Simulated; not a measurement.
# BNH (quartet): correlated methods under varied settings at scale of all distances = 0.885

Aim: run BNH (quartet) at one geometry under a spread of methods and options, and see what each costs and gives.

The runs use an electronic-structure code, Gaussian basis; the settings change from run to run.

16 further runs of the same task are left out: 8 that didn't finish, 8 set aside as unsound or not needed. Runs told in other sessions of the task aren't counted.

### Step 1. The geometry

The geometry derives from a PBE0/def2-TZVP stationary point (not a proven minimum). All distances are scaled together.

3 atoms, charge 0, spin multiplicity 4.

Atoms are counted from 1 here; the program's logs count them from 0.

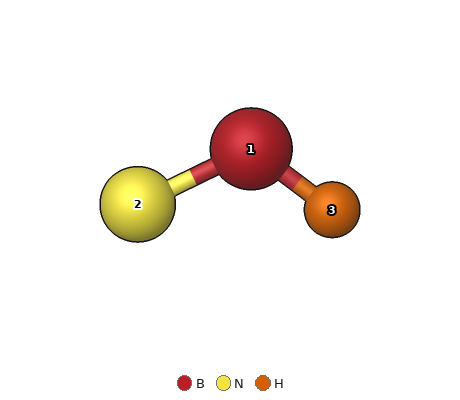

The geometry (boron red, nitrogen yellow, hydrogen orange); atoms are numbered from 1 in the order of the file.

### Step 2. HF (ROHF)/6-31G

Input file in.yaml:

```yaml
crystal:
  periodic: [false, false, false]
  atoms:
    - {symbol: B, position_ang: [0.000000, -0.163926, 0.684078]}
    - {symbol: N, position_ang: [0.000000, 0.077372, -0.623942]}
    - {symbol: H, position_ang: [0.000000, 0.683049, 1.333209]}
basis:
  gaussian: {orbitals: 6-31G, point_charges: [{charge: 1.00, position_ang: [3.572, 0.975, 0.066]}]}
magnetization: {spin_polarized: false, initial_magnetization: 3}
hamiltonian: {xc: hf, pseudopotentials: {relativity: none}}
scf: {lower_state_search: full}
output: {forces: true, orbitals: {seedname: orbitals}}
```

The run is started by

```sh
$ dft run in.yaml --threads 1 --pin off --events-out ev --progress --plain --max-ram 2393MiB
```

Log:

```text
Functional definition: HF
  name "HF"
  cite "Fock, Z. Phys. 61, 126 (1930) doi:10.1007/BF01340294"
  parent pbe
  exchange = exact_x
  correlation = 0
290 factors; integrals over basis functions are off by at most 2.0e-4 eV
mean field evaluation 1: about -2161.8446 eV, gradient 1.1e1 eV
mean field evaluation 2: about -2161.8463 eV, gradient 1.1e1 eV
mean field evaluation 4: about -2163.2517 eV, gradient 1.1e0 eV
mean field evaluation 8: about -2163.3114 eV, gradient 2.3e-1 eV
mean field evaluation 16: about -2074.7325 eV, gradient 1.9e2 eV
mean field evaluation 32: about -2162.7464 eV, gradient 3.6e0 eV
mean field evaluation 64: about -2118.1675 eV, gradient 6.2e1 eV
mean field evaluation 96: about -2163.3077 eV, gradient 3.2e-1 eV
mean field evaluation 128: about -2163.3163 eV, gradient 1.5e-5 eV
mean field -2163.31633532 eV, -79.5004089746 hartree, gradient 2.0e-5 eV, S^2 3.750000; 7 other end points of the search recorded, 0 dependent functions left out
the calculation of the forces begins
reference -2163.31633532 eV, -79.5004089746 hartree; 8, 5 occupied and 12, 15 virtual orbitals, 290 factors
Total energy: -2163.31633532 eV, -79.5004089746 hartree
Atom 0 at     0.000000    -0.163926     0.684078 Å, force    -0.318560    -4.947835     5.973456 eV/Å
Atom 1 at     0.000000     0.077372    -0.623942 Å, force     0.233574     1.512149    -8.728396 eV/Å
Atom 2 at     0.000000     0.683049     1.333209 Å, force     0.047573     3.396698     2.838300 eV/Å
Dipole moment:    -0.158634    -0.062222     0.227358 e Å
```

Run time: 0.27 s. Hardware: 1 thread of INTEL XEON PLATINUM 8581C at 2.10GHz, shared host.

### Step 3. CCSDT(Q)/B on ROHF/6-31G

Input file in.yaml:

```yaml
crystal:
  periodic: [false, false, false]
  atoms:
    - {symbol: B, position_ang: [0.000000, -0.163926, 0.684078]}
    - {symbol: N, position_ang: [0.000000, 0.077372, -0.623942]}
    - {symbol: H, position_ang: [0.000000, 0.683049, 1.333209]}
basis:
  gaussian: {orbitals: 6-31G}
magnetization: {spin_polarized: false, initial_magnetization: 3}
correlation: {method: ccsdt_q_b, electrons: outside_noble_gas}
```

Launched as before.

Log, shortened:

```text
Functional definition: HF
  name "HF"
  cite "Fock, Z. Phys. 61, 126 (1930) doi:10.1007/BF01340294"
  parent pbe
[...]
461 factors; integrals over basis functions are off by at most 8.2e-8 eV
[...]
mean field -2163.40142512 eV, -79.5035359670 hartree, gradient 2.8e-6 eV, S^2 3.750000; 5 other end points of the search recorded, 0 dependent functions left out
[...]
determinant -2163.40142512 eV, -79.5035359670 hartree, with singles and doubles -2166.21799571 eV, -79.6070430271 hartree
determinant -2162.30763532 eV, -79.4633399332 hartree, with singles and doubles -2165.49949789 eV, -79.5806387191 hartree
determinant -2161.30529523 eV, -79.4265046144 hartree, with singles and doubles -2164.27552905 eV, -79.5356586938 hartree
determinant -2160.88885591 eV, -79.4112007515 hartree, with singles and doubles -2164.10589346 eV, -79.5294247008 hartree
2 core orbitals not correlated: weight in the atoms' cores, before any rotation towards them, 1.000 or more for the frozen orbitals, at most 0.000 for the correlated occupied ones
reference -2163.40142512 eV, -79.5035359670 hartree; 6, 3 occupied and 12, 15 virtual orbitals, 461 factors
second order -2.20601609 eV of doubles, -0.05135399 eV of singles
cycle   1  -2.62346208 eV  change   -3.7e-1 eV  update   5.2e-2
[...]
cycle  18  -2.87843020 eV  change   -3.3e-7 eV  update   1.0e-6
perturbative correction -0.00238155 eV, -0.0000875202 hartree
Total energy: -2166.28223687 eV, -79.6094038461 hartree
```

It took 2.2 s on 1 thread of INTEL XEON PLATINUM 8581C at 2.10GHz, shared host.

From the report: correlation -2.8808 eV; T1 0.025; largest double amplitude 0.04.

### Step 4. CCSD(T) on ROHF/6-31++G**

in.yaml: that of step 3 with these lines changed.

```diff
@@ -7,4 +7,4 @@
 basis:
-  gaussian: {orbitals: 6-31G}
+  gaussian: {orbitals: "6-31++G**"}
 magnetization: {spin_polarized: false, initial_magnetization: 3}
-correlation: {method: ccsdt_q_b, electrons: outside_noble_gas}
+correlation: {method: ccsd_t, electrons: outside_noble_gas}
```

The command is unchanged.

Log, shortened:

```text
Functional definition: HF
  name "HF"
  cite "Fock, Z. Phys. 61, 126 (1930) doi:10.1007/BF01340294"
  parent pbe
[...]
395 factors; integrals over basis functions are off by at most 9.6e-4 eV
[...]
mean field -2164.40996988 eV, -79.5405993033 hartree, gradient 2.1e-6 eV, S^2 3.750000; 5 other end points of the search recorded, 0 dependent functions left out
[...]
determinant -2164.40996988 eV, -79.5405993033 hartree, with singles and doubles -2169.45295094 eV, -79.7259254391 hartree
determinant -2163.12553422 eV, -79.4933971635 hartree, with singles and doubles -2168.42619556 eV, -79.6881928748 hartree
determinant -2162.16348555 eV, -79.4580425270 hartree, with singles and doubles -2167.39077663 eV, -79.6501419309 hartree
determinant -2161.84497711 eV, -79.4463375576 hartree, with singles and doubles -2167.27559107 eV, -79.6459089395 hartree
2 core orbitals not correlated: weight in the atoms' cores, before any rotation towards them, 1.000 or more for the frozen orbitals, at most 0.000 for the correlated occupied ones
reference -2164.40996988 eV, -79.5405993033 hartree; 6, 3 occupied and 36, 39 virtual orbitals, 395 factors
second order -4.21654500 eV of doubles, -0.09601652 eV of singles
cycle   1  -5.04951793 eV  change   -2.4e-1 eV  update   2.0e-2
[...]
cycle  12  -5.07525329 eV  change   -4.8e-7 eV  update   5.9e-6
perturbative correction -0.10451383 eV, -0.0038408123 hartree
Total energy: -2169.58973700 eV, -79.7309522339 hartree
```

Run time: 1.4 s. Hardware: 1 thread of INTEL XEON PLATINUM 8581C at 2.10GHz, shared host.

From the report: correlation -5.1798 eV; T1 0.023; largest double amplitude 0.02.

### Step 5. CCSD on ROHF/6-31G

in.yaml: that of step 4 with these lines changed.

```diff
@@ -7,4 +7,6 @@
 basis:
-  gaussian: {orbitals: "6-31++G**"}
+  gaussian: {orbitals: 6-31G}
 magnetization: {spin_polarized: false, initial_magnetization: 3}
-correlation: {method: ccsd_t, electrons: outside_noble_gas}
+correlation: {method: ccsd, electrons: outside_noble_gas}
+scf: {lower_state_search: light}
+output: {forces: true}
```

Same command.

Log, shortened:

```text
Functional definition: HF
  name "HF"
  cite "Fock, Z. Phys. 61, 126 (1930) doi:10.1007/BF01340294"
  parent pbe
[...]
290 factors; integrals over basis functions are off by at most 2.0e-4 eV
[...]
mean field -2163.40135677 eV, -79.5035334552 hartree, gradient 2.8e-6 eV, S^2 3.750000; 5 other end points of the search recorded, 0 dependent functions left out
[...]
determinant -2163.40135677 eV, -79.5035334552 hartree, with singles and doubles -2166.21792272 eV, -79.6070403445 hartree
determinant -2162.30755437 eV, -79.4633369585 hartree, with singles and doubles -2165.49941554 eV, -79.5806356927 hartree
determinant -2161.30521417 eV, -79.4265016355 hartree, with singles and doubles -2164.27544386 eV, -79.5356555634 hartree
determinant -2160.88877987 eV, -79.4111979571 hartree, with singles and doubles -2164.10581817 eV, -79.5294219343 hartree
2 core orbitals not correlated: weight in the atoms' cores, before any rotation towards them, 1.000 or more for the frozen orbitals, at most 0.000 for the correlated occupied ones
reference -2163.40135677 eV, -79.5035334552 hartree; 6, 3 occupied and 12, 15 virtual orbitals, 290 factors
second order -2.20600032 eV of doubles, -0.05135403 eV of singles
cycle   1  -2.81689299 eV  change   -3.3e-4 eV  update   2.4e-3
[...]
cycle  12  -2.81905667 eV  change   -2.9e-8 eV  update   2.7e-7
[...]
Total energy: -2166.22041344 eV, -79.6071318769 hartree
Atom 0 at     0.000000    -0.163926     0.684078 Å, force     0.000000    -5.547001     6.190445 eV/Å
Atom 1 at     0.000000     0.077372    -0.623942 Å, force    -0.000000     1.646115    -9.282481 eV/Å
Atom 2 at     0.000000     0.683049     1.333209 Å, force    -0.000000     3.900885     3.092036 eV/Å
Dipole moment:    -0.000000    -0.024567     0.185777 e Å
```

Wall time 0.54 s (1 thread of INTEL XEON PLATINUM 8581C at 2.10GHz, shared host).

From the report: correlation -2.8191 eV; T1 0.024; largest double amplitude 0.03.

### Step 6. BCCD on ROHF/6-31G

in.yaml: that of step 5 with these lines changed.

```diff
@@ -9,4 +9,2 @@
 magnetization: {spin_polarized: false, initial_magnetization: 3}
-correlation: {method: ccsd, electrons: outside_noble_gas}
-scf: {lower_state_search: light}
-output: {forces: true}
+correlation: {method: bccd, electrons: valence}
```

The command is unchanged.

Log, shortened:

```text
Functional definition: HF
  name "HF"
  cite "Fock, Z. Phys. 61, 126 (1930) doi:10.1007/BF01340294"
  parent pbe
[...]
290 factors; integrals over basis functions are off by at most 2.0e-4 eV
[...]
mean field -2163.40135677 eV, -79.5035334552 hartree, gradient 2.8e-6 eV, S^2 3.750000; 5 other end points of the search recorded, 0 dependent functions left out
[...]
determinant -2163.40135677 eV, -79.5035334552 hartree, with singles and doubles -2166.21792272 eV, -79.6070403445 hartree
determinant -2162.30755437 eV, -79.4633369585 hartree, with singles and doubles -2165.49941554 eV, -79.5806356927 hartree
determinant -2161.30521417 eV, -79.4265016355 hartree, with singles and doubles -2164.27544386 eV, -79.5356555634 hartree
determinant -2160.88877987 eV, -79.4111979571 hartree, with singles and doubles -2164.10581817 eV, -79.5294219343 hartree
2 core orbitals not correlated: weight in the atoms' cores, before any rotation towards them, 1.000 or more for the frozen orbitals, at most 0.000 for the correlated occupied ones
reference -2163.40135677 eV, -79.5035334552 hartree; 6, 3 occupied and 12, 15 virtual orbitals, 290 factors
second order -2.20600032 eV of doubles, -0.05135403 eV of singles
cycle   1  -2.81331786 eV  change    3.2e-3 eV  update   5.6e-3
[...]
cycle  11  -2.81133976 eV  change    2.2e-6 eV  update   4.9e-6
Total energy: -2166.21269653 eV, -79.6068482858 hartree
```

Wall time 0.45 s (1 thread of INTEL XEON PLATINUM 8581C at 2.10GHz, shared host).

From the report: correlation -2.8113 eV; largest double amplitude 0.03.

### Step 7. BCCD(T) on UHF/6-31G*

Input file in.yaml:

```yaml
crystal:
  periodic: [false, false, false]
  atoms:
    - {symbol: B, position_ang: [0.000000, -0.163926, 0.684078]}
    - {symbol: N, position_ang: [0.000000, 0.077372, -0.623942]}
    - {symbol: H, position_ang: [0.000000, 0.683049, 1.333209]}
basis:
  gaussian: {orbitals: "6-31G*"}
magnetization: {spin_polarized: true, initial_magnetization: 3}
correlation: {method: bccd_t, electrons: outside_noble_gas}
```

Launched as before.

Log, shortened:

```text
Functional definition: HF
  name "HF"
  cite "Fock, Z. Phys. 61, 126 (1930) doi:10.1007/BF01340294"
  parent pbe
[...]
309 factors; integrals over basis functions are off by at most 1.1e-3 eV
[...]
mean field -2164.41426960 eV, -79.5407573152 hartree, gradient 2.7e-6 eV, S^2 3.757551; 7 other end points of the search recorded, 0 dependent functions left out
determinant -2164.41426960 eV, -79.5407573152 hartree, with singles and doubles -2169.06869735 eV, -79.7118043799 hartree
determinant -2163.14888354 eV, -79.4942552353 hartree, with singles and doubles -2168.05748696 eV, -79.6746430837 hartree
determinant -2162.18336877 eV, -79.4587732217 hartree, with singles and doubles -2166.98079747 eV, -79.6350754748 hartree
determinant -2161.98401183 eV, -79.4514469892 hartree, with singles and doubles -2166.88281078 eV, -79.6314745302 hartree
2 core orbitals not correlated: weight in the atoms' cores, before any rotation towards them, 1.000 or more for the frozen orbitals, at most 0.000 for the correlated occupied ones
reference -2164.41426960 eV, -79.5407573152 hartree; 6, 3 occupied and 24, 27 virtual orbitals, 309 factors
second order -3.91266588 eV of doubles, -0.00000000 eV of singles
cycle   1  -4.65029773 eV  change    4.1e-3 eV  update   4.8e-3
[...]
cycle  10  -4.64961975 eV  change    6.7e-6 eV  update   7.5e-6
perturbative correction -0.09997806 eV, -0.0036741258 hartree
Total energy: -2169.16386740 eV, -79.7153018150 hartree
```

It took 1 s on 1 thread of INTEL XEON PLATINUM 8581C at 2.10GHz, shared host.

From the report: ⟨S²⟩ of the determinant 3.758 (pure quartet: 3.75); correlation -4.7496 eV; largest double amplitude 0.03.

### Step 8. The runs in one table

Where basis and cores are those of an earlier FCI/6-31G run (-2166.2826 eV), and the records show the same count of frozen orbitals and kind of state, the miss against it is given; a blank cell means that this couldn't be shown.

| level | correlated | functions | energy (eV) | from FCI (meV) | time |
| --- | --- | --- | --- | --- | --- |
| HF (ROHF)/6-31G (beside a point charge) |  | 20 | -2163.3163 |  | 0.27 s |
| CCSDT(Q)/B on ROHF/6-31G | outside noble gas | 20 | -2166.2822 | 0.4 | 2.2 s |
| CCSD(T) on ROHF/6-31++G** | outside noble gas | 44 | -2169.5897 |  | 1.4 s |
| CCSD on ROHF/6-31G | outside noble gas | 20 | -2166.2204 | 62.2 | 0.54 s |
| BCCD on ROHF/6-31G | valence | 20 | -2166.2127 | 69.9 | 0.45 s |
| BCCD(T) on UHF/6-31G* | outside noble gas | 32 | -2169.1639 |  | 1 s |

### Step 9. Outcome

| quantity | value |
| --- | --- |
| runs | 6 |
| quickest | HF (ROHF)/6-31G (beside a point charge), 0.27 s |
| slowest | CCSDT(Q)/B on ROHF/6-31G, 2.2 s |

In words: Total energies in different bases, with other cores or another treatment of relativity can't be set against each other. CCSDT(Q)/B on ROHF/6-31G took 8 times as long as HF (ROHF)/6-31G (beside a point charge); the jobs differ in more than the method. Among the correlated runs with a miss given, it spans +0 to +70 meV.

Hardware used for the timed runs behind this: one thread of Intel Xeon Platinum 8581C. The machines were shared, and the program was a development build.
